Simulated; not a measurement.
**Run report: YNi5, single-point calculation (part 1 of 2)**

- system: YNi5 (P6/mmm, 6 atoms in the cell)
- method: DFT PBE, scalar-relativistic, plane waves, PAW, spin-polarised

The structure derives from an entry of the Crystallography Open Database. It belongs to a series of runs on one base structure; here: ferrimagnetic in the cell, signs +++--. Figures and captions count atoms from 1; the log counts them from 0 in places.

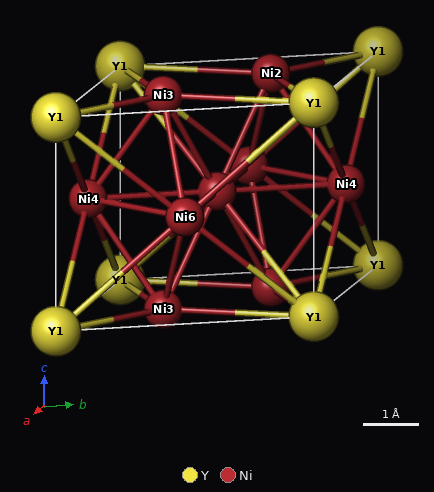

The structure as given in the input (ball-and-stick view of the cell of the calculation, seen slightly off an axis; atoms are numbered from 1 in the order of the input). An atom can appear more than once, as a periodic image.

**Input file**
```yaml
crystal:
  lattice:
    - [4.8829991138, 0.0, 0.0]
    - [-2.4414995569, 4.2288012792, 0.0]
    - [0.0, 0.0, 3.967]
  atoms:
    - { symbol: "Y", position: [0.0, 0.0, 0.0] }
    - { symbol: Ni, position: [0.3333333333, 0.6666666667, 0.0], spin: 2.0 }
    - { symbol: Ni, position: [0.6666666667, 0.3333333333, 0.0], spin: 2.0 }
    - { symbol: Ni, position: [0.5, 0.0, 0.5], spin: 2.0 }
    - { symbol: Ni, position: [0.5, 0.5, 0.5], spin: -2.0 }
    - { symbol: Ni, position: [0.0, 0.5, 0.5], spin: -2.0 }
basis:
  ecutwfc: 420
kpoints:
  mp_grid: { grid: [12, 12, 10] }
hamiltonian:
  xc: pbe
scf:
  occupations: { method: gaussian, width: 0.1 }
  lower_state_search: "off"
output:
  forces: true
  stress: true
  eigenvalues: true
  populations: true
  write_density: true
  write_potential: true
  elf: true
  volumetric_format: npy
magnetization:
  spin_polarized: true
```

Machine: 1 thread of Intel Xeon (Granite Rapids), 16 GiB of memory available, shared host.

Command:
```bash
dft run input.yaml --threads 1 --pin off --max-ram 2560MiB --backend cpu --events-out ev --progress --plain --runs-dir out
```

**The program's output**
```
Engine: dft, x86_64-unknown-linux-gnu
Pseudopotentials: kind: paw
Pseudopotential: Y, paw, valence charge 11, recommended cutoff 420 eV (normal), Y.paw
Pseudopotential: Ni, paw, valence charge 18, recommended cutoff 420 eV (normal), Ni.paw
Functional definition: PBE
  parameter kappa = 0.804
  parameter beta = 0.06672455060314922
  exchange = pbe_x(kappa = kappa, mu = beta*pi^2/3)
  correlation = pbe_c(beta = beta)
Crystal: 6 atoms, lattice volume = 81.916 Å³
Basis set: ecut = 420 eV, 1639 PW (Γ), exchange–correlation on 72×72×54 points (8 copies of the dense FFT grid, shifted against one another)
Bands: 67, of which v1, the nominal top of the filled ones, is band 51 counted from 1 (50 counted from 0)
Symmetry: 8 space group operations
Space group: Cmmm (ITA 65), of the structure as read, at distance tolerance 4.3e-5 Å
Magnetic group: BNS 65.481 (UNI 579), of the structure as read, at distance tolerance 4.3e-5 Å
k-points: 258 of 1440
Non-local potential: Y, projectors of the file, l = 0: 3, l = 1: 2, l = 2: 2, l = 3: 1
Non-local potential: Ni, projectors of the file, l = 0: 3, l = 1: 2, l = 2: 3, l = 3: 1
PAW form: soft (Blöchl's): semilocal exchange-correlation on the pseudo side does not see the compensation charge
PAW one-centre angular grid: Y, 590 points (default); XC on 64 Gauss nodes
PAW one-centre angular grid: Ni, 590 points (default); XC on 64 Gauss nodes
Initial density: superposition of atomic densities (chi_scale 0.1, normalization cell, long waves kept (reshape's long-wave potential 0.00 eV rms))
Starting moments: Σ|m| = 10 μB on 5 of 6 sites
Initial wavefunctions: pseudopotential atomic-orbital guess
Functional: x = pbe(κ = 0.804, μ = 0.2195149727645171), c = pbe(β = 0.06672455060314922)
iter 1 solved again at ethr=2.99e-3 eV; its pass at ethr=3.10e-3 eV (dr2=3.02e0 eV) is discarded
SCF iter   1: F=—  HF=-33047.075789 eV  |F-HF|=—  |Δ(HF+E_count)|=         —  Δρ=1.43e-1 (↑1.18e-1 ↓1.43e-1)  dr2=3.03e0  dr2_m=1.20e1  M=0.259 μB ∫|m|=4.381 μB  β_m=0.30  ethr=2.99e-3  ⟨swp⟩=1.8  Hψ=151008  notcnv=0
preconditioner: auto → Kerker (q_TF=auto, 2.825 Å⁻¹)  [metal: Δε(μ)=0.002 eV  Ē_g=10.333 eV  σ=0.100 eV  W_gap=0.01  n_scr=26 (ndim 8)  ℏωp=31.5 eV  f_vac=0.000  D(μ)=8.16/eV (n_scr^D=118)]
spin=Collinear: Kerker preconditioning applied to the charge; magnetization (m = ρ↑ − ρ↓) channel mixes plain (no charge-response kernel on spin).
SCF iter   2: F=—  HF=-33047.948175 eV  |F-HF|=—  |Δ(HF+E_count)|=   8.72e-1  Δρ=1.45e-1 (↑1.45e-1 ↓9.24e-2)  dr2=6.96e0  dr2_m=9.10e0  M=1.363 μB ∫|m|=3.615 μB  β_m=0.30  ethr=2.99e-3  ⟨swp⟩=2.2  Hψ=51551  notcnv=0  defer=1
SCF iter   3: F=—  HF=-33047.683000 eV  |F-HF|=—  |Δ(HF+E_count)|=   2.65e-1  Δρ=1.22e-1 (↑9.71e-2 ↓1.22e-1)  dr2=1.19e0  dr2_m=8.87e0  M=0.351 μB ∫|m|=3.608 μB  β_m=0.30  ethr=2.99e-3  ⟨swp⟩=2.0  Hψ=43908  notcnv=0  defer=4368
SCF iter   4: F=—  HF=-33048.205267 eV  |F-HF|=—  |Δ(HF+E_count)|=   5.22e-1  Δρ=9.36e-2 (↑9.36e-2 ↓8.19e-2)  dr2=5.84e-1  dr2_m=5.71e0  M=0.687 μB ∫|m|=3.181 μB  β_m=0.30  ethr=1.18e-3  ⟨swp⟩=2.1  Hψ=36438  notcnv=0  defer=4377
Mixer restart at iter 4: flushing history
spin-set hold released at iteration 4 (the charge has settled, or the pull on large starting moments outlasts its swing): the magnetisation degrees of freedom join the quasi-Newton model from the next iteration; the mixer history was flushed
SCF iter   5: F=—  HF=-33048.564622 eV  |F-HF|=—  |Δ(HF+E_count)|=   3.59e-1  Δρ=8.68e-2 (↑5.94e-2 ↓8.68e-2)  dr2=9.48e-1  dr2_m=3.95e0  M=0.297 μB ∫|m|=2.728 μB  β_m=0.65  ethr=5.78e-4  ⟨swp⟩=2.0  Hψ=43065  notcnv=0  defer=4404
SCF iter   6: F=—  HF=-33049.986270 eV  |F-HF|=—  |Δ(HF+E_count)|=    1.42e0  Δρ=1.21e-1 (↑1.21e-1 ↓8.40e-2)  dr2=2.21e1  dr2_m=1.97e0  M=1.547 μB ∫|m|=2.416 μB  β_m=0.37  ethr=5.78e-4  ⟨swp⟩=3.0  Hψ=68894  notcnv=0  defer=4413  recentre
SCF iter   7: F=—  HF=-33049.154374 eV  |F-HF|=—  |Δ(HF+E_count)|=   8.32e-1  Δρ=4.98e-2 (↑4.98e-2 ↓4.07e-2)  dr2=2.07e0  dr2_m=9.58e-1  M=0.560 μB ∫|m|=1.673 μB  β_m=0.38  ethr=5.78e-4  ⟨swp⟩=2.8  Hψ=66457  notcnv=0  defer=4424
SCF iter   8: F=—  HF=-33049.192411 eV  |F-HF|=—  |Δ(HF+E_count)|=   3.80e-2  Δρ=1.60e-2 (↑1.11e-2 ↓1.60e-2)  dr2=1.12e-1  dr2_m=1.09e-1  M=0.342 μB ∫|m|=0.711 μB  β_m=0.58  ethr=5.78e-4  ⟨swp⟩=2.1  Hψ=45967  notcnv=0  defer=4425
SCF iter   9: F=—  HF=-33049.215672 eV  |F-HF|=—  |Δ(HF+E_count)|=   2.33e-2  Δρ=9.34e-3 (↑9.34e-3 ↓8.21e-3)  dr2=1.01e-1  dr2_m=3.18e-2  M=0.364 μB ∫|m|=0.513 μB  β_m=0.79  ethr=1.11e-4  ⟨swp⟩=2.3  Hψ=46976  notcnv=0  defer=4452
SCF iter  10: F=—  HF=-33049.250772 eV  |F-HF|=—  |Δ(HF+E_count)|=   3.51e-2  Δρ=1.27e-2 (↑7.87e-3 ↓1.27e-2)  dr2=2.17e-1  dr2_m=7.24e-3  M=0.392 μB ∫|m|=0.488 μB  β_m=0.61  ethr=9.97e-5  ⟨swp⟩=2.0  Hψ=47965  notcnv=0  defer=4477
SCF iter  11: F=—  HF=-33049.226930 eV  |F-HF|=—  |Δ(HF+E_count)|=   2.38e-2  Δρ=3.73e-3 (↑3.27e-3 ↓3.73e-3)  dr2=1.15e-2  dr2_m=6.07e-3  M=0.422 μB ∫|m|=0.514 μB  β_m=0.70  ethr=9.97e-5  ⟨swp⟩=2.0  Hψ=47391  notcnv=0  defer=4473
SCF iter  12: F=—  HF=-33049.227689 eV  |F-HF|=—  |Δ(HF+E_count)|=   7.59e-4  Δρ=3.52e-3 (↑3.52e-3 ↓2.89e-3)  dr2=8.80e-3  dr2_m=5.42e-3  M=0.488 μB ∫|m|=0.590 μB  β_m=0.85  ethr=1.14e-5  ⟨swp⟩=1.1  Hψ=37434  notcnv=0  defer=4468
SCF iter  13: F=—  HF=-33049.229219 eV  |F-HF|=—  |Δ(HF+E_count)|=   1.53e-3  Δρ=3.86e-3 (↑3.86e-3 ↓3.00e-3)  dr2=1.45e-3  dr2_m=8.28e-3  M=0.576 μB ∫|m|=0.699 μB  β_m=0.93  ethr=8.72e-6  ⟨swp⟩=1.7  Hψ=32235  notcnv=0  defer=4468
SCF iter  14: F=—  HF=-33049.233487 eV  |F-HF|=—  |Δ(HF+E_count)|=   4.27e-3  Δρ=5.53e-3 (↑3.70e-3 ↓5.53e-3)  dr2=7.92e-3  dr2_m=1.42e-2  M=0.792 μB ∫|m|=0.963 μB  β_m=0.46  ethr=1.44e-6  ⟨swp⟩=2.0  Hψ=51299  notcnv=0  defer=4468
SCF iter  15: F=—  HF=-33049.229503 eV  |F-HF|=—  |Δ(HF+E_count)|=   3.98e-3  Δρ=3.90e-3 (↑3.90e-3 ↓2.76e-3)  dr2=1.16e-3  dr2_m=8.11e-3  M=0.601 μB ∫|m|=0.727 μB  β_m=0.98  ethr=1.44e-6  ⟨swp⟩=2.0  Hψ=50026  notcnv=0  defer=4468
SCF iter  16: F=—  HF=-33049.232409 eV  |F-HF|=—  |Δ(HF+E_count)|=   2.91e-3  Δρ=4.55e-3 (↑4.55e-3 ↓3.53e-3)  dr2=6.30e-4  dr2_m=1.22e-2  M=0.761 μB ∫|m|=0.923 μB  β_m=0.49  ethr=1.15e-6  ⟨swp⟩=2.0  Hψ=43542  notcnv=0  defer=4468
SCF iter  17: F=—  HF=-33049.229405 eV  |F-HF|=—  |Δ(HF+E_count)|=   3.00e-3  Δρ=3.78e-3 (↑3.78e-3 ↓2.55e-3)  dr2=1.39e-3  dr2_m=7.33e-3  M=0.594 μB ∫|m|=0.719 μB  β_m=0.34  ethr=6.24e-7  ⟨swp⟩=2.0  Hψ=43944  notcnv=0  defer=4468
SCF iter  18: F=—  HF=-33049.226909 eV  |F-HF|=—  |Δ(HF+E_count)|=   2.50e-3  Δρ=2.25e-3 (↑2.25e-3 ↓2.07e-3)  dr2=1.80e-4  dr2_m=3.42e-3  M=0.412 μB ∫|m|=0.498 μB  β_m=1.00  ethr=6.24e-7  ⟨swp⟩=2.0  Hψ=48418  notcnv=0  defer=4452
SCF iter  19: F=—  HF=-33049.224984 eV  |F-HF|=—  |Δ(HF+E_count)|=   1.92e-3  Δρ=1.27e-3 (↑1.27e-3 ↓4.00e-4)  dr2=1.23e-3  dr2_m=1.82e-4  M=0.083 μB ∫|m|=0.099 μB  β_m=1.00  ethr=1.78e-7  ⟨swp⟩=2.7  Hψ=61143  notcnv=0  defer=4440
SCF iter  20: F=—  HF=-33049.224801 eV  |F-HF|=—  |Δ(HF+E_count)|=   1.84e-4  Δρ=7.29e-4 (↑4.98e-4 ↓7.29e-4)  dr2=8.37e-4  dr2_m=3.75e-5  M=0.033 μB ∫|m|=0.040 μB  β_m=0.95  ethr=1.78e-7  ⟨swp⟩=2.0  Hψ=57017  notcnv=0  defer=4440
SCF iter  21: F=—  HF=-33049.224761 eV  |F-HF|=—  |Δ(HF+E_count)|=   3.94e-5  Δρ=4.83e-4 (↑1.96e-4 ↓4.83e-4)  dr2=2.31e-4  dr2_m=2.79e-5  M=0.026 μB ∫|m|=0.032 μB  β_m=0.97  ethr=1.78e-7  ⟨swp⟩=2.0  Hψ=40511  notcnv=0  defer=4440
SCF iter  22: F=—  HF=-33049.224740 eV  |F-HF|=—  |Δ(HF+E_count)|=   2.11e-5  Δρ=2.36e-4 (↑2.36e-4 ↓1.14e-4)  dr2=6.59e-5  dr2_m=6.38e-6  M=0.005 μB ∫|m|=0.007 μB  β_m=0.99  ethr=1.78e-7  ⟨swp⟩=2.0  Hψ=40552  notcnv=0  defer=4440
SCF iter  23: F=—  HF=-33049.224737 eV  |F-HF|=—  |Δ(HF+E_count)|=   3.27e-6  Δρ=7.41e-5 (↑6.36e-5 ↓7.41e-5)  dr2=4.84e-6  dr2_m=1.58e-6  M=0.004 μB ∫|m|=0.005 μB  β_m=0.99  ethr=6.53e-8  ⟨swp⟩=1.3  Hψ=31142  notcnv=0  defer=4440
SCF iter  24: F=—  HF=-33049.224738 eV  |F-HF|=—  |Δ(HF+E_count)|=   1.03e-6  Δρ=1.17e-4 (↑1.17e-4 ↓8.13e-5)  dr2=2.53e-5  dr2_m=2.69e-7  M=0.001 μB ∫|m|=0.001 μB  β_m=0.99  ethr=4.79e-9  ⟨swp⟩=2.0  Hψ=47736  notcnv=0  defer=4440
SCF iter  25: F=—  HF=-33049.224737 eV  |F-HF|=—  |Δ(HF+E_count)|=   1.09e-6  Δρ=3.76e-5 (↑3.76e-5 ↓3.19e-5)  dr2=1.55e-6  dr2_m=8.08e-8  M=-0.001 μB ∫|m|=0.001 μB  β_m=0.82  ethr=4.79e-9  ⟨swp⟩=2.0  Hψ=39807  notcnv=0  defer=4440
SCF iter  26: F=—  HF=-33049.224736 eV  |F-HF|=—  |Δ(HF+E_count)|=   2.31e-7  Δρ=1.14e-5 (↑8.93e-6 ↓1.14e-5)  dr2=1.58e-7  dr2_m=1.05e-8  M=-0.000 μB ∫|m|=0.000 μB  β_m=0.91  ethr=1.54e-9  ⟨swp⟩=1.1  Hψ=30246  notcnv=0  defer=4440
iter 27 did not close the SCF: its close was put off for a magnetic moment that had not settled (scf_convergence_deferred on its scf_iter line)
SCF iter  27: F=-33049.224736 eV  HF=-33049.224736 eV  |F-HF|=1.24e-8  |Δ(HF+E_count)|=   1.96e-8  Δρ=2.76e-6 (↑2.38e-6 ↓2.76e-6)  dr2=1.22e-8  dr2_m=9.34e-10  M=0.000 μB ∫|m|=0.000 μB  β_m=0.95  ethr=9.90e-11  ⟨swp⟩=13.0  Hψ=232091  notcnv=0
iter 28 did not close the SCF: its close was put off for a magnetic moment that had not settled (scf_convergence_deferred on its scf_iter line)
SCF iter  28: F=-33049.224736 eV  HF=-33049.224736 eV  |F-HF|=2.76e-8  |Δ(HF+E_count)|=   2.74e-9  Δρ=4.96e-6 (↑4.96e-6 ↓2.46e-6)  dr2=2.75e-8  dr2_m=2.37e-9  M=0.000 μB ∫|m|=0.000 μB  β_m=0.98  ethr=1.21e-11  ⟨swp⟩=5.5  Hψ=174029  notcnv=0  recentre
iter 29 did not close the SCF: its close was put off for a magnetic moment that had not settled (scf_convergence_deferred on its scf_iter line)
SCF iter  29: F=-33049.224736 eV  HF=-33049.224736 eV  |F-HF|=1.82e-9  |Δ(HF+E_count)|=   2.21e-9  Δρ=2.32e-6 (↑1.76e-6 ↓2.32e-6)  dr2=2.11e-9  dr2_m=2.18e-9  M=0.000 μB ∫|m|=0.000 μB  β_m=0.99  ethr=1.21e-11  ⟨swp⟩=5.7  Hψ=173789  notcnv=0
iter 30 did not close the SCF: its close was put off for a magnetic moment that had not settled (scf_convergence_deferred on its scf_iter line)
SCF iter  30: F=-33049.224736 eV  HF=-33049.224736 eV  |F-HF|=1.02e-10  |Δ(HF+E_count)|=  2.04e-10  Δρ=2.04e-6 (↑1.83e-6 ↓2.04e-6)  dr2=2.34e-10  dr2_m=2.70e-9  M=0.000 μB ∫|m|=0.000 μB  β_m=0.99  ethr=2.08e-12  ⟨swp⟩=5.0  Hψ=150638  notcnv=0
iter 31 did not close the SCF: its close was put off for a magnetic moment that had not settled (scf_convergence_deferred on its scf_iter line)
SCF iter  31: F=-33049.224736 eV  HF=-33049.224736 eV  |F-HF|=1.16e-10  |Δ(HF+E_count)|=  1.46e-11  Δρ=2.12e-6 (↑2.12e-6 ↓1.76e-6)  dr2=4.18e-10  dr2_m=2.71e-9  M=0.000 μB ∫|m|=0.000 μB  β_m=1.00  ethr=1.00e-12  ⟨swp⟩=4.6  Hψ=147761  notcnv=0
iter 32 did not close the SCF: its close was put off for a magnetic moment that had not settled (scf_convergence_deferred on its scf_iter line)
SCF iter  32: F=-33049.224736 eV  HF=-33049.224736 eV  |F-HF|=3.86e-10  |Δ(HF+E_count)|=  2.26e-10  Δρ=2.10e-6 (↑2.02e-6 ↓2.10e-6)  dr2=4.18e-11  dr2_m=3.16e-9  M=0.000 μB ∫|m|=0.000 μB  β_m=1.00  ethr=1.00e-12  ⟨swp⟩=4.2  Hψ=146528  notcnv=0
iter 33 did not close the SCF: its close was put off for a magnetic moment that had not settled (scf_convergence_deferred on its scf_iter line)
SCF iter  33: F=-33049.224736 eV  HF=-33049.224736 eV  |F-HF|=4.29e-10  |Δ(HF+E_count)|=  4.00e-10  Δρ=2.32e-6 (↑2.17e-6 ↓2.32e-6)  dr2=6.13e-11  dr2_m=3.77e-9  M=0.000 μB ∫|m|=0.001 μB  β_m=1.00  ethr=1.00e-12  ⟨swp⟩=4.0  Hψ=143495  notcnv=0
iter 34 did not close the SCF: its close was put off for a magnetic moment that had not settled (scf_convergence_deferred on its scf_iter line)
SCF iter  34: F=-33049.224736 eV  HF=-33049.224736 eV  |F-HF|=4.95e-10  |Δ(HF+E_count)|=   1.79e-9  Δρ=1.42e-6 (↑9.07e-7 ↓1.42e-6)  dr2=6.03e-10  dr2_m=8.42e-10  M=0.000 μB ∫|m|=0.000 μB  β_m=1.00  ethr=1.00e-12  ⟨swp⟩=5.0  Hψ=161127  notcnv=0
SCF iter  35: F=-33049.224736 eV  HF=-33049.224736 eV  |F-HF|=3.14e-9  |Δ(HF+E_count)|=  3.42e-10  Δρ=1.18e-6 (↑1.08e-6 ↓1.18e-6)  dr2=3.19e-9  dr2_m=5.41e-11  M=0.000 μB ∫|m|=0.000 μB  ethr=1.00e-12  ⟨swp⟩=5.0  Hψ=160154  notcnv=0
```

Run time: the PBE single point behind this (6 atoms in its input) took 5.1 min (wall time) on one thread of Intel Xeon 6975P-C (Granite Rapids). The machine was shared, so the time is rough. The program was a development build.
